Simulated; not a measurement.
# Structure of Lu₂CdSe₄

Lu₂CdSe₄ (space group Fd3̄m, No. 227), a = 11.642 Å. Cell and atoms were relaxed with PBE.

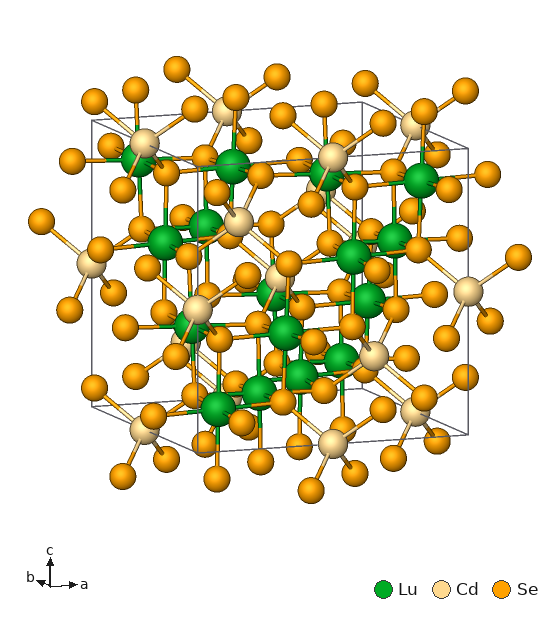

Thin lines mark the conventional cell. Atoms beyond the cell are drawn where they complete the neighbours of those inside.

**How many Se atoms surround each Lu, and how are they arranged?** Six Se, at the corners of an octahedron, 2.82 Å away.

**By how many Se atoms is Cd surrounded, and in which shape?** Four Se, at the corners of a regular tetrahedron, 2.68 Å away.

**And seen from Se: to which atoms is it bound?** To one Cd and three Lu.

Whether Lu₂CdSe₄ takes this structure at room conditions isn't tested here.

Measured cost: 53 s on 4 threads of Arm Neoverse V2, shared host (cell relaxation, PBE, Lu2CdSe4, 14 atoms, k-mesh 4×4×4, cutoff 420 eV).
